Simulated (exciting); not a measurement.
Consider TlBr, space group Fm-3m.

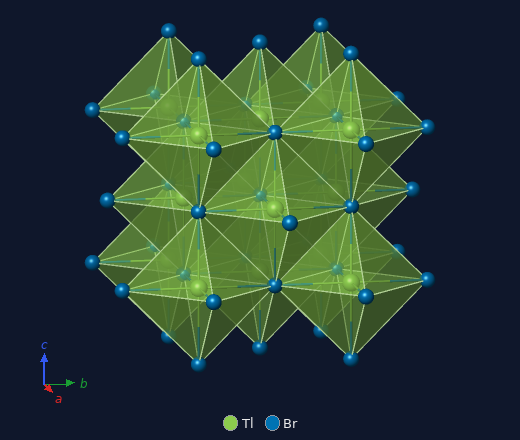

The structure (thallium green, bromine blue). Some periodic images of atoms are drawn too.

```
Tl Br
1.0
     0.00000    3.34204    3.34204
     3.34204    0.00000    3.34204
     3.34204    3.34204    0.00000
Tl Br
1 1
Direct
  0.00000 0.00000 0.00000
  0.50000 0.50000 0.50000
```

Absorber: atom 1, with 6 Br at 3.34 Å (octahedral, site symmetry m-3m). Method: exciting, all-electron LAPW+lo, LDA, exchange and screened direct term (singlet BSE), 4×4×4 shifted k points, 27 conduction bands, |G+q| up to 3 bohr⁻¹ (2 in the exchange term), full RPA screening with nempty = 53, Lorentzian half width 2.83 eV.

Predict the Tl L₃ near-edge structure at this level.

Bound core exciton? No bright one: the first bright state (over 5 % of the brightest) lies at 1.93 eV from the Kohn–Sham onset and at 1.61 eV from the lowest bare transition of its own mesh; weaker or dark states reach down to -0.85 eV. Maxima (height): 8.1 eV (1.00).

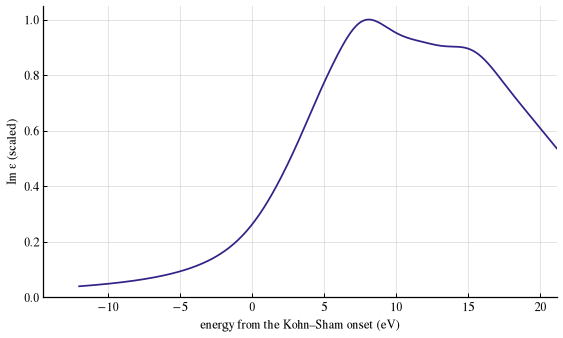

Energy from the Kohn–Sham onset, core level to the lowest empty state found on the meshes used; Im ε in relative units.

Binding energies aren't converged on 64 k points, and fine structure above the first lines is partly noise of the mesh. The kernel cutoff is low for a compact core orbital, so the effect of exchange is a lower bound. The zero comes from the unshifted 4×4×4 ground-state mesh; it is exact only where the band minimum lies on that mesh. The conduction states carry no spin here, so the exchange coupling to the spinor core hole is only partly held. This core level is treated alone, with no coupling to its spin–orbit partner. The structure is a Materials Project entry, computed there, and may be a hypothetical form.

Wall times in the study that this comes from, which may hold more runs than are used here (exciting, LDA, LAPW, TlBr, 2 atoms, k-mesh 4×4×4), all on 4 MPI ranks of Arm Neoverse V2, shared host:

| run | empty bands | runs | wall time |
| --- | --- | --- | --- |
| SCF | – | 2 | 22 to 26 s each |
| core-level BSE | 27 | 1 | 22 min |

Each time is that of one step. Some steps read the files of earlier runs, which need not all be listed here.

[Banner, clock and machine lines of the logs are left out without a mark of their own.]

[Logs are printed without paths, hosts, clocks, repeated set-up lines and the standing remarks that a program may print on its own settings, such as how far it seeks lower states.]

[Hosts, paths, dates, database ids (printed as entryN), source tags and the programs' standing remarks are cut or masked in the printed files.]
